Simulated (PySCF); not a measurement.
# CH₂O: excited-state relaxation, vibronic structure

What do calculations give for the excited-state relaxation, vibronic structure of CH₂O (`C=O`)?

Computed with PySCF 2.14.0 and routines of our own; the level stands in each step. Atoms count from 0.

**Experimental background.**

Formaldehyde is a planar molecule in its electronic ground state, X̃ ¹A₁. The ground-state rotational constants from earlier work, based on microwave frequencies and combination differences, are A″ = 281970.572 ± 0.024 MHz, B″ = 38836.0455 ± 0.0013 MHz and C″ = 34002.2034 ± 0.0012 MHz, as quoted in [1]. A fit to the Doppler-limited ultraviolet 2₀¹4₀³ band of the vapour at 293 K and 50 Pa gives 281970.85 ± 0.27, 38836.53 ± 0.27 and 34002.67 ± 0.16 MHz [1]. The two sets differ by less than 0.5 MHz, though for C″ this is about three times the fit uncertainty; the earlier set is the more precise. All these constants include zero-point motion. Those of the equilibrium structure are higher, by roughly 1 % for A and less for B and C.

The near-ultraviolet absorption leads to the Ã ¹A₂ state, which is pyramidal at equilibrium. Laser absorption at 293 K places the origin of the 2₀¹4₀³ band at 30340.08 cm⁻¹ and that of the 2₀²4₀¹ band at 919120592 ± 48 MHz, where the uncertainty is that of the fit only and the absolute accuracy is about 600 MHz [1]. Both upper levels carry quanta of C=O stretching and out-of-plane bending, so neither origin is a vertical or a 0–0 excitation energy. The upper-state constants A′, B′ and C′ are 246402.8 ± 4.0, 33158.0 ± 1.9 and 30268.8 ± 2.3 MHz for the level 2¹4³, and 259111.6 ± 4.3, 32952.3 ± 3.3 and 29764.4 ± 3.9 MHz for 2²4¹ [1]. Data at the high-wavenumber end were excluded from the 2₀¹4₀³ fit because line positions there were strongly perturbed [1].

Dual-comb spectroscopy of the vapour, at a resolution of 50 GHz, identified individual rovibronic transitions at 873.8, 874.6 and 875.4 THz (each ± 0.1 THz) in the 4₀³ band, and at 884.5 ± 0.2, 885.3 ± 0.2 and 886.2 ± 0.1 THz in the 2₀¹4₀¹ band [2]. These are not band maxima.

Photoionization of the gas, made by pyrolysis of paraformaldehyde, gives an appearance energy of 10.88 ± 0.04 eV for H₂CO⁺, from a linear extrapolation at threshold [3]. The source finds it in excellent agreement with the literature ionization energy [3].

The vibrational frequencies come from molecules in cold solids. In an argon matrix at 11 K, formaldehyde from irradiated methanol ice has its C=O stretch at 1742.1 cm⁻¹ and its CH₂ scissoring mode at 1499.1 cm⁻¹ [5]. Formaldehyde ice at 15 K absorbs near 1727 cm⁻¹ and at 1499 and 1253 cm⁻¹ [4]; the last band is probably the CH₂ rock. Formaldehyde formed from OCS and hydrogen atoms on amorphous water ice at 10 K has bands at 1720 and 1500 cm⁻¹ [6]. The C=O stretch is thus 15 to 22 cm⁻¹ lower in the ices than in argon, presumably through stronger intermolecular interactions, while the scissoring mode hardly moves. For the C=O stretch, the argon value is the closest of these to the free molecule. Harmonic frequencies for both modes lie higher than the observed fundamentals, by roughly 30 cm⁻¹, because of anharmonicity.

Sources

[1] "Spectroscopy of formaldehyde in the 30140-30790cm^-1 range" (2008, arXiv:0804.0207)
[2] "Broadband near-ultraviolet dual comb spectroscopy" (2023, arXiv:2312.07038)
[3] "Experimental Characterization of the Isomer-Selective Generation of the Astrochemically Relevant Hydroxymethylene Radical Cation (HCOH•+/DCOH•+)" (2024, doi:10.1021/acs.jpclett.4c02374)
[4] "H-atom addition and abstraction reactions in mixed CO, H2CO and CH3OH ices: an extended view on complex organic molecule formation" (2016, arXiv:1606.01049)
[5] "VIZSLA -- Versatile Ice Zigzag Sublimation Setup for Laboratory Astrochemistry" (2021, arXiv:2107.00445)
[6] "Successive H-atom addition to solid OCS on compact amorphous solid water" (2021, arXiv:2109.02296)

This is context; the session makes no direct comparison.

## (1) The system as given

4 atoms, charge 0, multiplicity 1; geometry from: GFN2-xTB.

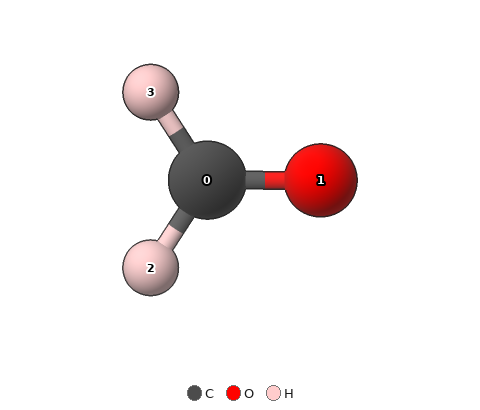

The starting geometry (carbon dark grey, oxygen red, hydrogen pink).

## (2) Relaxing the molecule at PBE0/6-31+G*

Job settings and geometry (Å):

```
{"job": {"xc": "PBE0", "basis": "6-31+G*", "grid": 1, "kind": "geom"}, "charge": 0, "multiplicity": 1}
C      0.003175     0.001019    -0.005928
O      1.176539    -0.209213    -0.014559
H     -0.748437    -0.806190     0.003826
H     -0.421043     1.019157    -0.006192
```

Run with:

```
$ OMP_NUM_THREADS=1 python excited_run.py task.json out
```

One launch serves the whole session: the jobs run in the order shown.

Standard output:

```text
step   0  E = -114.37314053  max force = 0.021733
step   1  E = -114.37353050  max force = 0.002411
step   2  E = -114.37353310  max force = 0.000739
step   3  E = -114.37353393  max force = 0.000790
step   4  E = -114.37353502  max force = 0.000087
optimisation converged
```

Run time: 1.8 s. Hardware: 1 thread of Arm Neoverse V1, shared host; peak memory 0.23 GiB.

Along the way:

```
step  energy from step 0 (eV)  largest force component (eV/Å)
   0                   0.0000                          1.1176
   1                  -0.0106                          0.1240
   2                  -0.0107                          0.0380
   3                  -0.0107                          0.0406
   4                  -0.0107                          0.0045
```

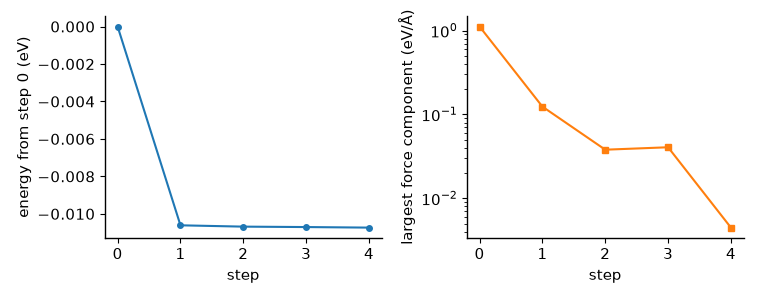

Energy and largest force along the relaxation.

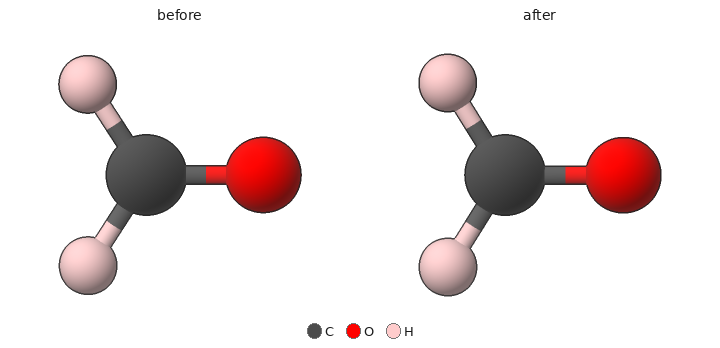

The geometry before (left) and after (right).

Close pairs (by a distance rule), those that changed most:

```
 bond  before (Å)  after (Å)  change (Å)
C0–O1       1.192      1.205      +0.013
C0–H3       1.103      1.108      +0.005
C0–H2       1.103      1.108      +0.005
```

The final coordinates are the input of the step that follows.

```
                         at the end point                  value
  point group (found at 0.08 Å tolerance)                    C2v
rotational constants (GHz, main isotopes)  283.0, 38.871, 34.176
                        dipole moment (D)                   2.51
```

## (3) Excited-state relaxation: TDA PBE0/6-31+G*

Job settings and geometry (Å):

```
{"job": {"kind": "xopt", "state": "S1", "method": "TDA", "freq": true, "xc": "PBE0", "basis": "6-31+G*", "grid": 1}, "charge": 0, "multiplicity": 1}
C      0.022795    -0.002183    -0.018033
O      1.208411    -0.216452    -0.026907
H     -0.720004    -0.824581    -0.008275
H     -0.385571     1.028057    -0.018389
```

Level: TDA PBE0/6-31+G* excited-state geometry optimisation, gas phase.

Standard output:

```text
final grid: 15304 points
cycle   1  E = -114.2765309644  dE =  2.100e-01  |g| = 6.724e-01  |ddm| = 1.735e+00
cycle   2  E = -113.8975318207  dE =  3.790e-01  |g| = 1.520e+00  |ddm| = 1.753e+00
cycle   3  E = -114.3733266271  dE = -4.758e-01  |g| = 2.842e-02  |ddm| = 1.255e+00
cycle   4  E = -114.3734604864  dE = -1.339e-04  |g| = 1.761e-02  |ddm| = 3.984e-02
cycle   5  E = -114.3735301177  dE = -6.963e-05  |g| = 4.776e-03  |ddm| = 1.366e-02
cycle   6  E = -114.3735347239  dE = -4.606e-06  |g| = 1.225e-03  |ddm| = 4.364e-03
cycle   7  E = -114.3735350231  dE = -2.991e-07  |g| = 7.192e-05  |ddm| = 1.288e-03
cycle   8  E = -114.3735350241  dE = -1.022e-09  |g| = 4.938e-06  |ddm| = 6.504e-05
cycle   9  E = -114.3735350241  dE = -5.798e-12  |g| = 2.188e-07  |ddm| = 5.880e-06
converged SCF energy = -114.3735350241

vertical S1 at the ground-state geometry: 4.0390 eV
step    E(state)/Eh    max force   excitation/eV  root
  0    -114.22669168   0.108079     3.9847      1
  1    -114.23363460   0.032785     3.6521      1
  2    -114.23440752   0.007763     3.5254      1
  3    -114.23449347   0.000844     3.4801      1
  4    -114.23453474   0.002386     3.4591      1
  5    -114.23442823   0.023912     3.1185      1
  6    -114.23478490   0.008483     3.3205      1
  7    -114.23493156   0.009228     3.2772      1
  8    -114.23513441   0.009813     3.0609      1
  9    -114.23464299   0.008822     3.3926      1
 10    -114.23514620   0.003070     3.3205      1
 11    -114.23535138   0.002108     3.2254      1
 12    -114.23526465   0.003865     3.0517      1
 13    -114.23540345   0.002426     3.1241      1
 14    -114.23541439   0.000627     3.1488      1
 15    -114.23541441   0.000147     3.1546      1
optimisation converged
vertical emission 3.1546 eV, adiabatic 3.7585 eV, Stokes shift 0.8844 eV, reorganisation 0.2805 (excited) and 0.6039 eV (ground)
zero-point change -0.0876 eV, 0-0 energy 3.6709 eV
frequencies of the excited state (cm-1): 596 905 1316 1426 3051 3152
```

Wall time 28 s (1 thread of Arm Neoverse V1, shared host); peak memory 0.25 GiB.

From this job:

```
                 quantity    value
  vertical absorption, S1  4.04 eV
     adiabatic energy, S1  3.76 eV
    vertical emission, S1  3.15 eV
         Stokes shift, S1  0.88 eV
geometry moved (RMSD), S1  0.159 Å
```

Bonds of the start that changed most:

```
 bond  start (Å)  end (Å)
C0–O1      1.205    1.292
C0–H2      1.108    1.097
C0–H3      1.108    1.097
```

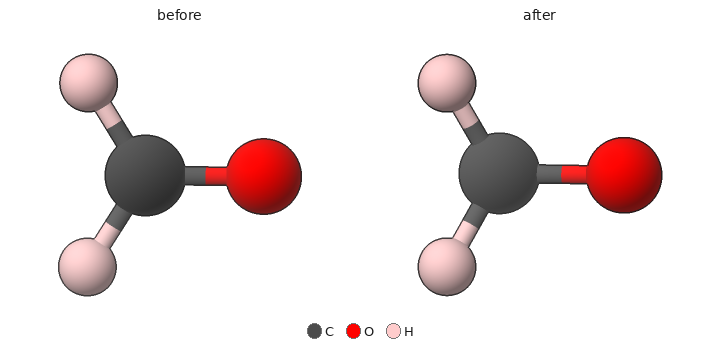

Before and after.

The fields below are evaluated on a grid from the run's orbitals.

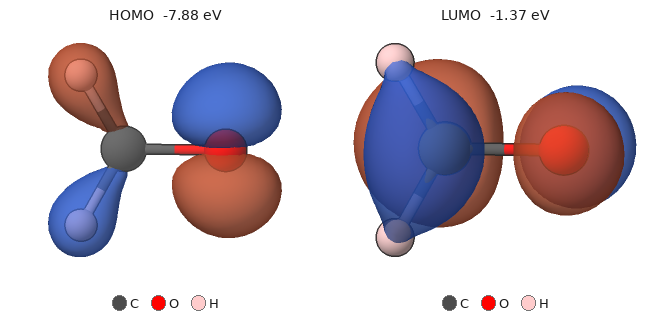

Frontier orbitals at PBE0/6-31+G*; each surface holds 70 % of the orbital's density, blue and red mark the sign.

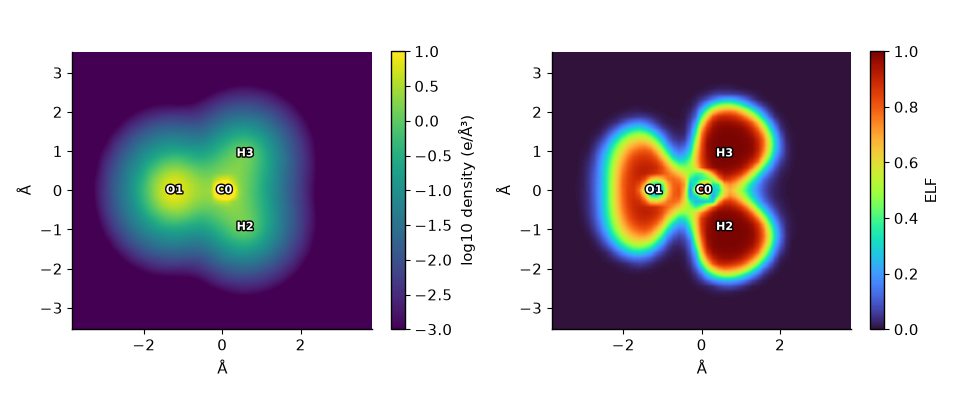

Density (left) and ELF (right) in a plane through or near 4 of the atoms.

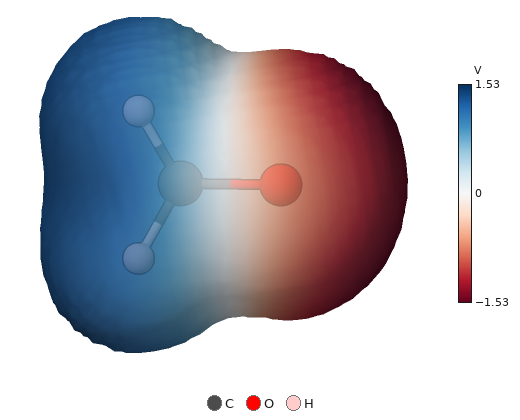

The potential that a unit positive charge feels on the 0.002 e/bohr³ surface, from the 1st to the 99th percentile, from -1.53 V near O1 to 1.44 V near H2.

## (4) Excited-state relaxation: UKS PBE0/6-31+G*

Job settings and geometry (Å):

```
{"job": {"kind": "xopt", "state": "T1", "method": "UKS", "freq": true, "xc": "PBE0", "basis": "6-31+G*", "grid": 1}, "charge": 0, "multiplicity": 1}
C      0.022795    -0.002183    -0.018033
O      1.208411    -0.216452    -0.026907
H     -0.720004    -0.824581    -0.008275
H     -0.385571     1.028057    -0.018389
```

Level: UKS PBE0/6-31+G* excited-state geometry optimisation, gas phase.

Standard output:

```text
final grid: 15304 points
cycle   1  E = -114.2765309644  dE =  2.100e-01  |g| = 6.724e-01  |ddm| = 1.735e+00
cycle   2  E = -113.8975318207  dE =  3.790e-01  |g| = 1.520e+00  |ddm| = 1.753e+00
cycle   3  E = -114.3733266271  dE = -4.758e-01  |g| = 2.842e-02  |ddm| = 1.255e+00
cycle   4  E = -114.3734604864  dE = -1.339e-04  |g| = 1.761e-02  |ddm| = 3.984e-02
cycle   5  E = -114.3735301177  dE = -6.963e-05  |g| = 4.776e-03  |ddm| = 1.366e-02
cycle   6  E = -114.3735347239  dE = -4.606e-06  |g| = 1.225e-03  |ddm| = 4.364e-03
cycle   7  E = -114.3735350231  dE = -2.991e-07  |g| = 7.192e-05  |ddm| = 1.288e-03
cycle   8  E = -114.3735350241  dE = -1.022e-09  |g| = 4.938e-06  |ddm| = 6.504e-05
cycle   9  E = -114.3735350241  dE = -5.798e-12  |g| = 2.188e-07  |ddm| = 5.880e-06
converged SCF energy = -114.3735350241

vertical T1 at the ground-state geometry: 3.2947 eV
step    E(state)/Eh    max force   <S^2>
  0    -114.25428701   0.125833    2.0059
  1    -114.26348173   0.041261    2.0060
  2    -114.26482513   0.010887    2.0061
  3    -114.26520736   0.004799    2.0061
  4    -114.17894322   0.152045    2.0089
  5    -114.26776305   0.010539    2.0061
  6    -114.26796677   0.012406    2.0060
  7    -114.26826570   0.002530    2.0060
  8    -114.26827693   0.000310    2.0061
optimisation converged
vertical emission 1.8598 eV, adiabatic 2.8642 eV, Stokes shift 1.4349 eV, reorganisation 0.4305 (excited) and 1.0044 eV (ground)
zero-point change -0.0889 eV, 0-0 energy 2.7754 eV
frequencies of the excited state (cm-1): 783 889 1313 1332 3003 3105
```

Run time: 15 s. Hardware: 1 thread of Arm Neoverse V1, shared host; peak memory 0.25 GiB.

In short:

```
                                     quantity    value
vertical gap at the ground-state geometry, T1  3.29 eV
                         adiabatic energy, T1  2.86 eV
     vertical gap at the relaxed geometry, T1  1.86 eV
               difference of the two gaps, T1  1.43 eV
                    geometry moved (RMSD), T1  0.223 Å
```

Bonds of the start that changed most:

```
 bond  start (Å)  end (Å)
C0–O1      1.205    1.306
C0–H2      1.108    1.100
C0–H3      1.108    1.100
```

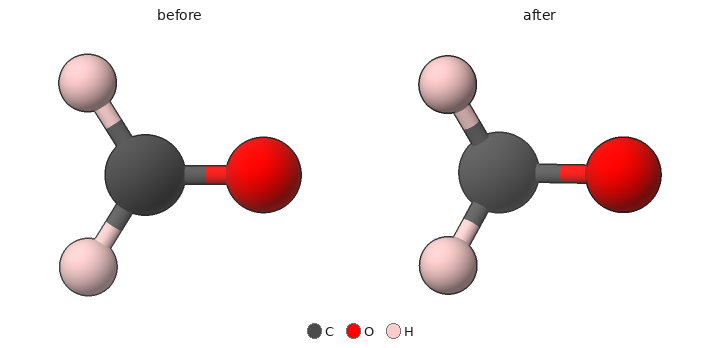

Before and after.

## (5) Excited-state relaxation: TDA PBE0/6-31+G*

Job settings and geometry (Å):

```
{"job": {"kind": "xopt", "state": "T1", "method": "TDA", "xc": "PBE0", "basis": "6-31+G*", "grid": 1}, "charge": 0, "multiplicity": 1}
C      0.022795    -0.002183    -0.018033
O      1.208411    -0.216452    -0.026907
H     -0.720004    -0.824581    -0.008275
H     -0.385571     1.028057    -0.018389
```

Level: TDA PBE0/6-31+G* excited-state geometry optimisation, gas phase.

Standard output:

```text
final grid: 15304 points
cycle   1  E = -114.2765309644  dE =  2.100e-01  |g| = 6.724e-01  |ddm| = 1.735e+00
cycle   2  E = -113.8975318207  dE =  3.790e-01  |g| = 1.520e+00  |ddm| = 1.753e+00
cycle   3  E = -114.3733266271  dE = -4.758e-01  |g| = 2.842e-02  |ddm| = 1.255e+00
cycle   4  E = -114.3734604864  dE = -1.339e-04  |g| = 1.761e-02  |ddm| = 3.984e-02
cycle   5  E = -114.3735301177  dE = -6.963e-05  |g| = 4.776e-03  |ddm| = 1.366e-02
cycle   6  E = -114.3735347239  dE = -4.606e-06  |g| = 1.225e-03  |ddm| = 4.364e-03
cycle   7  E = -114.3735350231  dE = -2.991e-07  |g| = 7.192e-05  |ddm| = 1.288e-03
cycle   8  E = -114.3735350241  dE = -1.022e-09  |g| = 4.938e-06  |ddm| = 6.504e-05
cycle   9  E = -114.3735350241  dE = -5.798e-12  |g| = 2.188e-07  |ddm| = 5.880e-06
converged SCF energy = -114.3735350241

vertical T1 at the ground-state geometry: 3.3252 eV
step    E(state)/Eh    max force   excitation/eV  root
  0    -114.25307716   0.119953     3.2667      1
  1    -114.26010767   0.026081     2.7389      1
  2    -114.26237291   0.009722     2.6870      1
  3    -114.26360632   0.010756     2.5130      1
  4    -114.26444154   0.010214     2.1794      1
  5    -114.26453028   0.015453     2.1893      1
  6    -114.26534203   0.008915     2.1066      1
  7    -114.26566604   0.006824     1.9556      1
  8    -114.26567711   0.008094     2.1178      1
  9    -114.26591343   0.001004     2.0145      1
 10    -114.26592779   0.000809     1.9710      1
 11    -114.26592813   0.000282     1.9746      1
optimisation converged
vertical emission 1.9746 eV, adiabatic 2.9281 eV, Stokes shift 1.3506 eV, reorganisation 0.3971 (excited) and 0.9535 eV (ground)
```

Run time: 7.9 s. Hardware: 1 thread of Arm Neoverse V1, shared host; peak memory 0.27 GiB.

From this job:

```
                                     quantity    value
vertical gap at the ground-state geometry, T1  3.33 eV
                         adiabatic energy, T1  2.93 eV
     vertical gap at the relaxed geometry, T1  1.97 eV
               difference of the two gaps, T1  1.35 eV
                    geometry moved (RMSD), T1  0.227 Å
```

Bonds of the start that changed most:

```
 bond  start (Å)  end (Å)
C0–O1      1.205    1.292
C0–H2      1.108    1.102
C0–H3      1.108    1.102
```

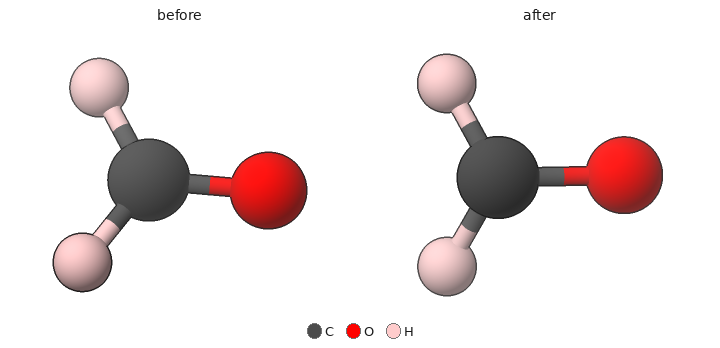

Before and after.

## (6) Vibronic structure: TDA PBE0/6-31+G*

Job settings and geometry (Å):

```
{"job": {"kind": "vib", "tda": true, "freq": true, "xc": "PBE0", "basis": "6-31+G*", "grid": 1}, "charge": 0, "multiplicity": 1}
C      0.022795    -0.002183    -0.018033
O      1.208411    -0.216452    -0.026907
H     -0.720004    -0.824581    -0.008275
H     -0.385571     1.028057    -0.018389
```

Method: TDA PBE0/6-31+G* vertical-gradient vibronic structure (displaced harmonic oscillators, Condon), gas phase.

Standard output:

```text
final grid: 15304 points
cycle   1  E = -114.2765309644  dE =  2.100e-01  |g| = 6.724e-01  |ddm| = 1.735e+00
cycle   2  E = -113.8975318207  dE =  3.790e-01  |g| = 1.520e+00  |ddm| = 1.753e+00
cycle   3  E = -114.3733266271  dE = -4.758e-01  |g| = 2.842e-02  |ddm| = 1.255e+00
cycle   4  E = -114.3734604864  dE = -1.339e-04  |g| = 1.761e-02  |ddm| = 3.984e-02
cycle   5  E = -114.3735301177  dE = -6.963e-05  |g| = 4.776e-03  |ddm| = 1.366e-02
cycle   6  E = -114.3735347239  dE = -4.606e-06  |g| = 1.225e-03  |ddm| = 4.364e-03
cycle   7  E = -114.3735350231  dE = -2.991e-07  |g| = 7.192e-05  |ddm| = 1.288e-03
cycle   8  E = -114.3735350241  dE = -1.022e-09  |g| = 4.938e-06  |ddm| = 6.504e-05
cycle   9  E = -114.3735350241  dE = -5.798e-12  |g| = 2.188e-07  |ddm| = 5.880e-06
converged SCF energy = -114.3735350241

Singlet excitations (eV, f): 4.039 (0.0000)  7.167 (0.0345)  7.892 (0.0296)  8.160 (0.0558)  8.611 (0.0000)  9.251 (0.0011)

State S1  4.0390 eV  f = 0.00000  H->L 0.99
  relaxed dipole 1.596 D, largest gradient of the excitation energy 0.1222 Eh/bohr
  mode    cm-1        S   lambda/meV  Raman
    4   1862.4    0.8785     202.9   1.000
    5   2958.1    0.0201       7.4   0.058
    3   1548.2    0.0306       5.9   0.024
  reorganisation energy 0.2161 eV, total S 0.929, 0-0 3.8229 eV
  absorption maximum 3.823 eV, width 0.266 eV

State S2  7.1669 eV  f = 0.03447  H->L+1 0.98
  relaxed dipole 2.284 D, largest gradient of the excitation energy 0.0316 Eh/bohr
  mode    cm-1        S   lambda/meV  Raman
    4   1862.4    0.0377       8.7   0.959
    3   1548.2    0.0310       6.0   0.545
    5   2958.1    0.0156       5.7   1.000
  reorganisation energy 0.0204 eV, total S 0.084, 0-0 7.1465 eV
  absorption maximum 7.147 eV, width 0.038 eV

State S4  8.1604 eV  f = 0.05577  H->L+3 0.99
  relaxed dipole 0.109 D, largest gradient of the excitation energy 0.0330 Eh/bohr
  mode    cm-1        S   lambda/meV  Raman
    3   1548.2    0.2635      50.6   1.000
    4   1862.4    0.0096       2.2   0.053
  reorganisation energy 0.0532 eV, total S 0.274, 0-0 8.1072 eV
  absorption maximum 8.107 eV, width 0.038 eV

State T1  3.3252 eV  f = 0.00000  H->L 0.98
  relaxed dipole 1.465 D, largest gradient of the excitation energy 0.1343 Eh/bohr
  mode    cm-1        S   lambda/meV  Raman
    4   1862.4    1.0100     233.2   1.000
    5   2958.1    0.0417      15.3   0.104
    3   1548.2    0.0178       3.4   0.012
  reorganisation energy 0.2519 eV, total S 1.069, 0-0 3.0733 eV
  absorption maximum 3.303 eV, width 0.486 eV
```

Run time: 1.6 s. Hardware: 1 thread of Arm Neoverse V1, shared host; peak memory 0.27 GiB.

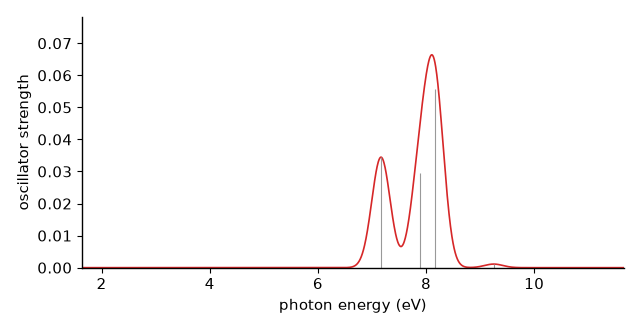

Absorption lines of the singlets. Lines are broadened to a width of 0.40 eV (Gaussian).

## (7) Summary of results

| quantity | value |
| --- | --- |
| point group | C2v |
| rotational constants (main isotopes) | 282.97, 38.87, 34.18 GHz |
| vertical absorption, S1 (step 3, TDA PBE0/6-31+G*) | 4.04 eV |
| adiabatic energy, S1 (step 3, TDA PBE0/6-31+G*) | 3.76 eV |
| vertical emission, S1 (step 3, TDA PBE0/6-31+G*) | 3.15 eV |
| Stokes shift, S1 (step 3, TDA PBE0/6-31+G*) | 0.88 eV |
| surface potential, 1st and 99th percentile | -1.53 V and 1.44 V |
| vertical gap at the ground-state geometry, T1 (step 4, UKS PBE0/6-31+G*) | 3.29 eV |
| adiabatic energy, T1 (step 4, UKS PBE0/6-31+G*) | 2.86 eV |
| vertical gap at the relaxed geometry, T1 (step 4, UKS PBE0/6-31+G*) | 1.86 eV |
| difference of the two gaps, T1 (step 4, UKS PBE0/6-31+G*) | 1.43 eV |
| vertical gap at the ground-state geometry, T1 (step 5, TDA PBE0/6-31+G*) | 3.33 eV |
| adiabatic energy, T1 (step 5, TDA PBE0/6-31+G*) | 2.93 eV |
| vertical gap at the relaxed geometry, T1 (step 5, TDA PBE0/6-31+G*) | 1.97 eV |
| difference of the two gaps, T1 (step 5, TDA PBE0/6-31+G*) | 1.35 eV |
| S1: vertical, reorganisation, 0-0, total S (step 6, TDA PBE0/6-31+G*, modes from PBE0/6-31+G*) | 4.04, 0.22, 3.82 eV; 0.9 |
| S2: vertical, reorganisation, 0-0, total S (step 6, TDA PBE0/6-31+G*, modes from PBE0/6-31+G*) | 7.17, 0.02, 7.15 eV; 0.1 |
| S4: vertical, reorganisation, 0-0, total S (step 6, TDA PBE0/6-31+G*, modes from PBE0/6-31+G*) | 8.16, 0.05, 8.11 eV; 0.3 |

The optimisation took 4 steps and gained 0.011 eV; among the close pairs (by a distance rule), C0–O1 changed most, from 1.192 to 1.205 Å. In step 3 (excited-state relaxation), among the bonds C0–O1 changes most, from 1.205 to 1.292 Å. At PBE0/6-31+G*, counted by nearest atom on the grid, the HOMO lies on O1 76 %; H2, H3 about 10 % each, the LUMO on C0 44 %; O1 35 %. In step 4 (excited-state relaxation), among the bonds C0–O1 changes most, from 1.205 to 1.306 Å. Where no frequencies were run, the relaxed excited state may be a saddle. In step 5 (excited-state relaxation), among the bonds C0–O1 changes most, from 1.205 to 1.292 Å. The atoms move far more than that, so angles or torsions carry the main change. The vibronic model keeps the ground-state modes and shifts them along the gradient alone, so it can miss much of the relaxation that a full optimisation finds. ΔSCF (UKS) and response values aren't on one footing and may follow different states, so their differences aren't method errors alone, and singlets and triplets from the two don't rank.
